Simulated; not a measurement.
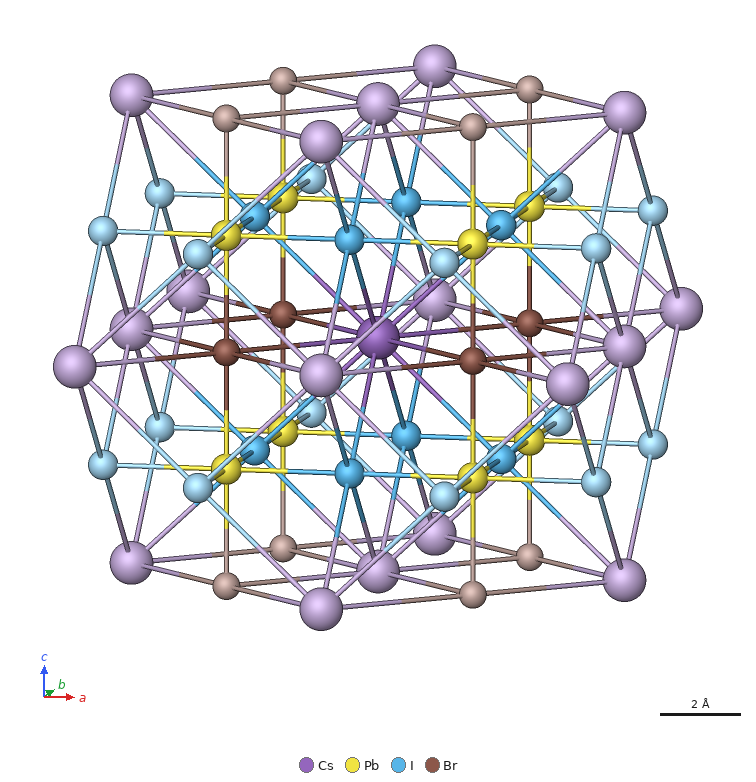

**Figure 1.** The starting structure (ball-and-stick view of the cell of the calculation, seen slightly off an axis; neighbours outside the cell are drawn fainter). An atom can appear more than once, as a periodic image. Near neighbours in the periodic cell (some may lie outside the picture): Cs has 4 Br at 4.51 Å and 8 I at 4.36 Å; Pb has 2 Br at 2.98 Å and 4 I at 3.19 Å; I has 4 Cs at 4.36 Å and 2 Pb at 3.19 Å; Br has 4 Cs at 4.51 Å and 2 Pb at 2.98 Å.

**Geometry relaxation of CsPbI$_{2}$Br (part 1 of 2)**

- system: CsPbI$_{2}$Br (5 atoms in the cell)
- method: DFT PBEsol, scalar-relativistic, plane waves, PAW, no spin polarisation

The structure derives from a Materials Project entry.

Output
```
Engine: dft, aarch64-unknown-linux-gnu
Pseudopotentials: kind: paw
Pseudopotential: Cs, paw, valence charge 9, recommended cutoff 420 eV (normal), Cs.paw
Pseudopotential: Pb, paw, valence charge 14, recommended cutoff 420 eV (normal), Pb.paw
Pseudopotential: I, paw, valence charge 17, recommended cutoff 420 eV (normal), I.paw
Pseudopotential: Br, paw, valence charge 7, recommended cutoff 420 eV (normal), Br.paw
Functional definition: PBEsol
  exchange = pbesol_x
  correlation = pbesol_c
Crystal: 5 atoms, lattice volume = 242.331 Å³
Basis set: ecut = 420 eV, 4695 PW (Γ), exchange–correlation on 90×90×80 points (8 copies of the dense FFT grid, shifted against one another)
Bands: 39, of which v1, the nominal top of the filled ones, is band 32 counted from 1 (31 counted from 0)
Symmetry: 16 space group operations
Space group: P4/mmm (ITA 123), of the structure as read, at distance tolerance 6.2e-5 Å
k-points: 24 of 96
Non-local potential: Cs, projectors of the file, l = 0: 3, l = 1: 2, l = 2: 2, l = 3: 2
Non-local potential: Pb, projectors of the file, l = 0: 2, l = 1: 2, l = 2: 2, l = 3: 2
Non-local potential: I, projectors of the file, l = 0: 2, l = 1: 2, l = 2: 2, l = 3: 2
Non-local potential: Br, projectors of the file, l = 0: 2, l = 1: 2, l = 2: 2
PAW form: soft (Blöchl's): semilocal exchange-correlation on the pseudo side does not see the compensation charge
PAW frozen core: Cs, regenerated for the run's functional, and the local potential with it (the file was generated under x = pbe(κ = 0.804, μ = 0.2195149727645171), c = pbe(β = 0.06672455060314922))
PAW frozen core: Pb, regenerated for the run's functional, and the local potential with it (the file was generated under x = pbe(κ = 0.804, μ = 0.2195149727645171), c = pbe(β = 0.06672455060314922))
PAW frozen core: I, regenerated for the run's functional, and the local potential with it (the file was generated under x = pbe(κ = 0.804, μ = 0.2195149727645171), c = pbe(β = 0.06672455060314922))
PAW frozen core: Br, regenerated for the run's functional, and the local potential with it (the file was generated under x = pbe(κ = 0.804, μ = 0.2195149727645171), c = pbe(β = 0.06672455060314922))
PAW one-centre angular grid: Cs, 194 points (default); XC on 64 Gauss nodes
PAW one-centre angular grid: Pb, 590 points (default); XC on 64 Gauss nodes
PAW one-centre angular grid: I, 590 points (default); XC on 64 Gauss nodes
PAW one-centre angular grid: Br, 110 points (default); XC on 64 Gauss nodes
Initial density: superposition of atomic densities (neutral atoms: chi_scale 0, normalization atom), corrected by the library's trained network
Initial wavefunctions: pseudopotential atomic-orbital guess
Functional: x = pbesol(κ = 0.804, μ = 0.12345679012345678), c = pbesol(β = 0.046)
SCF iter   1: F=—  HF=-34947.061184 eV  |F-HF|=—  |Δ(HF+E_count)|=         —  Δρ=1.46e-3  dr2=8.98e-3  ethr=1.77e-3  ⟨swp⟩=10.2  Hψ=4826  notcnv=0  defer=2
preconditioner: auto → Resta (q_TF=auto, 2.185 Å⁻¹)  ε∞=2.6  [insulator: Δε(μ)=1.358 eV  Ē_g=12.405 eV  σ=0.020 eV  W_gap=1.00  n_scr=32 (ndim 8)  ℏωp=15.5 eV  f_vac=0.143  D(μ)=0.00/eV (n_scr^D=0)  ε∞_Penn≈2.6]
SCF iter   2: F=—  HF=-34947.058107 eV  |F-HF|=—  |Δ(HF+E_count)|=   3.08e-3  Δρ=9.47e-4  dr2=2.24e-3  ethr=1.40e-5  ⟨swp⟩=3.0  Hψ=2095  notcnv=0  defer=56
SCF iter   3: F=—  HF=-34947.058409 eV  |F-HF|=—  |Δ(HF+E_count)|=   3.02e-4  Δρ=3.26e-4  dr2=2.17e-4  ethr=3.50e-6  ⟨swp⟩=2.3  Hψ=1770  notcnv=0  defer=56
SCF iter   4: F=—  HF=-34947.058304 eV  |F-HF|=—  |Δ(HF+E_count)|=   1.05e-4  Δρ=1.04e-4  dr2=2.93e-5  ethr=3.39e-7  ⟨swp⟩=2.0  Hψ=1648  notcnv=0  defer=56
SCF iter   5: F=—  HF=-34947.058281 eV  |F-HF|=—  |Δ(HF+E_count)|=   2.30e-5  Δρ=1.80e-5  dr2=1.29e-6  ethr=4.58e-8  ⟨swp⟩=2.0  Hψ=1648  notcnv=0  defer=56
SCF iter   6: F=—  HF=-34947.058282 eV  |F-HF|=—  |Δ(HF+E_count)|=   1.54e-6  Δρ=5.73e-6  dr2=1.25e-7  ethr=2.01e-9  ⟨swp⟩=2.0  Hψ=1264  notcnv=0  defer=56
SCF iter   7: F=-34947.058283 eV  HF=-34947.058283 eV  |F-HF|=1.99e-9  |Δ(HF+E_count)|=   9.31e-8  Δρ=1.98e-6  dr2=9.07e-9  ethr=1.56e-10  ⟨swp⟩=16.2  Hψ=7522  notcnv=0
SCF 1 converged in 7 iterations: F = -34947.058283 eV  dr2 = 9.07e-9
  greatest PAW one-centre occupation: 0.999 electrons in one spin orbital (limit 2), on the I atom at site 2 (counted from 0), in its partial waves of l = 2
relax step   1: F+E_penalty+E_count = -34947.05828259 eV  Δ(F+E_penalty+E_count) = +0.000e0 eV  max|allowed force component| = 1.094e-28 eV/Å  Δτ_max = 0.0000 Å  P = -0.823 GPa  Ω = 242.331 Å³  (7 SCF iters, dr2 threshold 1.00e-7 eV, accepted)
Crystal: 5 atoms, lattice volume = 236.659 Å³
Basis set: ecut = 420 eV, 4647 PW (Γ), exchange–correlation on 90×90×80 points (8 copies of the dense FFT grid, shifted against one another)
Initial density: handed on by an earlier stage of this run
Initial wavefunctions: those handed on with the density
iter 1 solved again at ethr=2.88e-6 eV; its pass at ethr=3.10e-3 eV (dr2=1.84e-3 eV) is discarded
SCF iter   1: F=—  HF=-34947.082833 eV  |F-HF|=—  |Δ(HF+E_count)|=         —  Δρ=4.76e-4  dr2=1.78e-3  ethr=2.88e-6  ⟨swp⟩=3.2  Hψ=5606  notcnv=0
preconditioner: auto → Resta (q_TF=auto, 2.194 Å⁻¹)  ε∞=2.9  [insulator: Δε(μ)=1.292 eV  Ē_g=9.790 eV  σ=0.020 eV  W_gap=1.00  n_scr=32 (ndim 8)  ℏωp=13.7 eV  f_vac=0.124  D(μ)=0.00/eV (n_scr^D=0)  ε∞_Penn≈2.9]
SCF iter   2: F=—  HF=-34947.082263 eV  |F-HF|=—  |Δ(HF+E_count)|=   5.70e-4  Δρ=2.38e-4  dr2=4.81e-4  ethr=2.79e-6  ⟨swp⟩=2.0  Hψ=1085  notcnv=0
SCF iter   3: F=—  HF=-34947.082024 eV  |F-HF|=—  |Δ(HF+E_count)|=   2.39e-4  Δρ=8.57e-5  dr2=5.32e-5  ethr=7.51e-7  ⟨swp⟩=2.0  Hψ=1231  notcnv=0
SCF iter   4: F=—  HF=-34947.082009 eV  |F-HF|=—  |Δ(HF+E_count)|=   1.45e-5  Δρ=3.24e-5  dr2=3.13e-6  ethr=8.31e-8  ⟨swp⟩=2.3  Hψ=1699  notcnv=0
SCF iter   5: F=-34947.082009 eV  HF=-34947.082009 eV  |F-HF|=1.63e-7  |Δ(HF+E_count)|=   1.31e-7  Δρ=8.55e-6  dr2=2.04e-7  ethr=7.81e-10  ⟨swp⟩=14.4  Hψ=9193  notcnv=0
SCF 2 converged in 5 iterations: F = -34947.082009 eV  dr2 = 2.04e-7
relax step   2: F+E_penalty+E_count = -34947.08200932 eV  Δ(F+E_penalty+E_count) = -2.373e-2 eV  max|allowed force component| = 4.694e-30 eV/Å  Δτ_max = 0.0000 Å  P = -0.454 GPa  Ω = 236.659 Å³  energy of the carried Pulay correction = +4.157e-4 eV  (5 SCF iters, dr2 threshold 5.00e-7 eV, accepted)
Crystal: 5 atoms, lattice volume = 230.029 Å³
Basis set: ecut = 420 eV, 4519 PW (Γ), exchange–correlation on 90×90×80 points (8 copies of the dense FFT grid, shifted against one another)
iter 1 solved again at ethr=3.95e-6 eV; its pass at ethr=3.10e-3 eV (dr2=2.53e-3 eV) is discarded
SCF iter   1: F=—  HF=-34947.092321 eV  |F-HF|=—  |Δ(HF+E_count)|=         —  Δρ=5.66e-4  dr2=2.43e-3  ethr=3.95e-6  ⟨swp⟩=3.2  Hψ=5652  notcnv=0
preconditioner: auto → Resta (q_TF=auto, 2.204 Å⁻¹)  ε∞=3.0  [insulator: Δε(μ)=1.187 eV  Ē_g=9.867 eV  σ=0.020 eV  W_gap=1.00  n_scr=32 (ndim 8)  ℏωp=13.8 eV  f_vac=0.113  D(μ)=0.00/eV (n_scr^D=0)  ε∞_Penn≈3.0]
SCF iter   2: F=—  HF=-34947.091548 eV  |F-HF|=—  |Δ(HF+E_count)|=   7.73e-4  Δρ=2.85e-4  dr2=6.62e-4  ethr=3.80e-6  ⟨swp⟩=2.1  Hψ=1107  notcnv=0
SCF iter   3: F=—  HF=-34947.091277 eV  |F-HF|=—  |Δ(HF+E_count)|=   2.72e-4  Δρ=1.01e-4  dr2=6.79e-5  ethr=1.03e-6  ⟨swp⟩=2.2  Hψ=1301  notcnv=0
SCF iter   4: F=—  HF=-34947.091213 eV  |F-HF|=—  |Δ(HF+E_count)|=   6.33e-5  Δρ=3.62e-5  dr2=3.88e-6  ethr=1.06e-7  ⟨swp⟩=2.6  Hψ=1761  notcnv=0
SCF iter   5: F=-34947.091213 eV  HF=-34947.091213 eV  |F-HF|=1.97e-7  |Δ(HF+E_count)|=   8.39e-8  Δρ=9.34e-6  dr2=2.26e-7  ethr=7.81e-10  ⟨swp⟩=14.6  Hψ=9289  notcnv=0
SCF 3 converged in 5 iterations: F = -34947.091213 eV  dr2 = 2.26e-7
  greatest PAW one-centre occupation: 0.999 electrons in one spin orbital (limit 2), on the I atom at site 3 (counted from 0), in its partial waves of l = 2
relax step   3: F+E_penalty+E_count = -34947.09121332 eV  Δ(F+E_penalty+E_count) = -9.204e-3 eV  max|allowed force component| = 5.759e-30 eV/Å  Δτ_max = 0.0000 Å  P = +0.049 GPa  Ω = 230.029 Å³  energy of the carried Pulay correction = +9.144e-4 eV  (5 SCF iters, dr2 threshold 5.00e-7 eV, accepted)
Crystal: 5 atoms, lattice volume = 230.619 Å³
iter 1 solved again at ethr=9.28e-8 eV; its pass at ethr=3.10e-3 eV (dr2=5.94e-5 eV) is discarded
SCF iter   1: F=—  HF=-34947.091330 eV  |F-HF|=—  |Δ(HF+E_count)|=         —  Δρ=5.62e-5  dr2=2.23e-5  ethr=9.28e-8  ⟨swp⟩=3.3  Hψ=5117  notcnv=0
preconditioner: auto → Resta (q_TF=auto, 2.203 Å⁻¹)  ε∞=2.6  [insulator: Δε(μ)=1.212 eV  Ē_g=12.503 eV  σ=0.020 eV  W_gap=1.00  n_scr=32 (ndim 8)  ℏωp=15.8 eV  f_vac=0.114  D(μ)=0.00/eV (n_scr^D=0)  ε∞_Penn≈2.6]
SCF iter   2: F=—  HF=-34947.091325 eV  |F-HF|=—  |Δ(HF+E_count)|=   4.90e-6  Δρ=2.87e-5  dr2=5.96e-6  ethr=3.48e-8  ⟨swp⟩=2.0  Hψ=1054  notcnv=0
SCF iter   3: F=—  HF=-34947.091275 eV  |F-HF|=—  |Δ(HF+E_count)|=   4.95e-5  Δρ=8.66e-6  dr2=4.55e-7  ethr=9.32e-9  ⟨swp⟩=2.0  Hψ=1236  notcnv=0
SCF iter   4: F=-34947.091275 eV  HF=-34947.091275 eV  |F-HF|=5.84e-9  |Δ(HF+E_count)|=   9.83e-8  Δρ=1.97e-6  dr2=1.38e-8  ethr=2.26e-11  ⟨swp⟩=10.0  Hψ=7284  notcnv=0
SCF 4 converged in 4 iterations: F = -34947.091275 eV  dr2 = 1.38e-8
relax step   4: F+E_penalty+E_count = -34947.09127532 eV  Δ(F+E_penalty+E_count) = -6.199e-5 eV  max|allowed force component| = 6.390e-30 eV/Å  Δτ_max = 0.0000 Å  P = -0.000 GPa  Ω = 230.619 Å³  energy of the carried Pulay correction = +8.695e-4 eV  (4 SCF iters, dr2 threshold 1.44e-8 eV, accepted)
Initial wavefunctions: pseudopotential atomic-orbital guess (no wavefunctions were taken with the density)
iter 1 solved again at ethr=3.10e-7 eV; its pass at ethr=3.10e-3 eV (dr2=1.98e-4 eV) is discarded
SCF iter   1: F=—  HF=-34947.090406 eV  |F-HF|=—  |Δ(HF+E_count)|=         —  Δρ=3.55e-5  dr2=5.02e-7  ethr=3.10e-7  ⟨swp⟩=3.8  Hψ=7634  notcnv=0
preconditioner: auto → Resta (q_TF=auto, 2.203 Å⁻¹)  ε∞=2.6  [insulator: Δε(μ)=1.211 eV  Ē_g=12.502 eV  σ=0.020 eV  W_gap=1.00  n_scr=32 (ndim 8)  ℏωp=15.8 eV  f_vac=0.114  D(μ)=0.00/eV (n_scr^D=0)  ε∞_Penn≈2.6]
SCF iter   2: F=—  HF=-34947.090363 eV  |F-HF|=—  |Δ(HF+E_count)|=   4.36e-5  Δρ=1.79e-5  dr2=1.24e-7  ethr=7.85e-10  ⟨swp⟩=2.8  Hψ=1858  notcnv=0
SCF iter   3: F=—  HF=-34947.090363 eV  |F-HF|=—  |Δ(HF+E_count)|=   1.54e-7  Δρ=2.21e-6  dr2=3.95e-9  ethr=1.94e-10  ⟨swp⟩=2.0  Hψ=1702  notcnv=0
SCF iter   4: F=—  HF=-34947.090363 eV  |F-HF|=—  |Δ(HF+E_count)|=   2.89e-9  Δρ=3.43e-7  dr2=1.85e-10  ethr=6.17e-12  ⟨swp⟩=2.1  Hψ=1387  notcnv=0
SCF iter   5: F=-34947.090363 eV  HF=-34947.090363 eV  |F-HF|=0.00e0  |Δ(HF+E_count)|=  1.60e-10  Δρ=7.88e-8  dr2=2.84e-11  ethr=1.00e-12  ⟨swp⟩=8.5  Hψ=5217  notcnv=0
SCF 5 converged in 5 iterations: F = -34947.090363 eV  dr2 = 2.84e-11
relax step   5: F+E_penalty+E_count = -34947.09036295 eV  Δ(F+E_penalty+E_count) = +9.124e-4 eV  max|allowed force component| = 5.916e-30 eV/Å  Δτ_max = 0.0000 Å  P = +0.000 GPa  Ω = 230.619 Å³  stress off target by 2.52e-3 GPa  SCF on the basis re-selected at this cell (its energy is not comparable with the rows above)  (5 SCF iters)
```

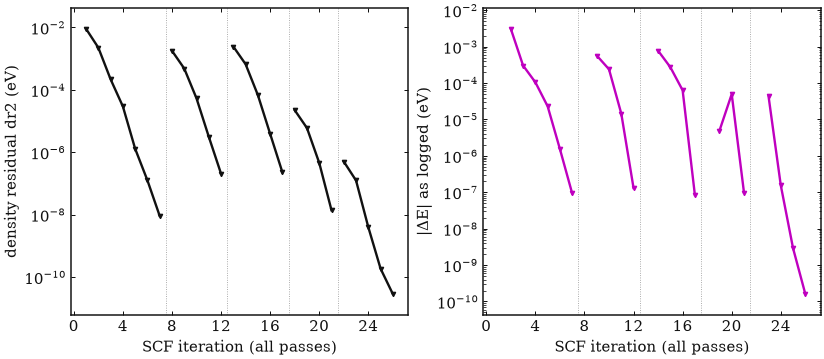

**Figure 2.** Convergence of the self-consistent field: density residual dr2 and size of the energy change against the SCF iteration. The dotted lines part the SCF passes of the relaxation: geometry steps, rejected trials and re-solves on a re-selected basis. The 5 passes take 4 to 7 iterations each, 26 in all.

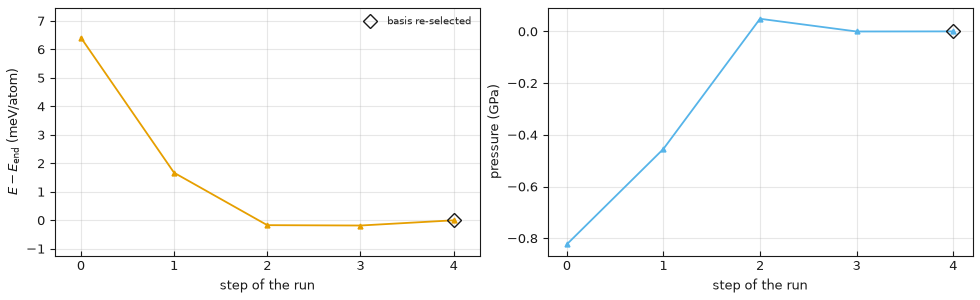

**Figure 3.** Progress of the relaxation, step by step (the first geometry is step 0 here and step 1 in the log).

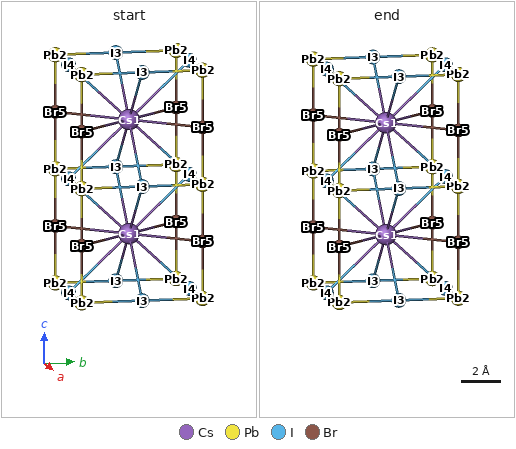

**Figure 4.** Before (left) and after (right) the relaxation, at one scale (ball-and-stick view of the cell of the calculation, repeated 1 × 1 × 2, seen slightly off an axis). No atom moves by more than 0.005 Å relative to the cell. The drawn cell changes as follows: a = b 6.375 → 6.280 Å (−1.5 %), c 5.962 → 5.847 Å (−1.9 %); the volume changes by −4.8 %. Among the contacts that change: Cs1–I3 4.364 → 4.290 Å, Cs1–Br5 4.508 → 4.441 Å, Pb2–Br5 2.981 → 2.923 Å, Pb2–I3 3.188 → 3.140 Å. The space group stays P4/mmm (No. 123). Over 3 geometry steps the energy falls by 6.6 meV per atom. All forces vanish by symmetry, so only the cell relaxes. Pressure: −0.82 GPa at the start and 0.00 GPa at the end. A last SCF at the same geometry on a re-selected plane-wave basis shifts the energy by +0.2 meV per atom. (Atoms are counted from 1 in the order of the input.)

Cost: the PBEsol cell relaxation behind this (5 atoms in its input) took 45 s (wall time) on 4 threads of Arm Neoverse N1, with a peak memory of 0.73 GiB. Command: `dft run input.yaml --threads 4 --pin off --max-ram 5120MiB --backend cpu --events-out ev --progress --plain --runs-dir out`. The host was shared, so the time is rough. The program was a development build.
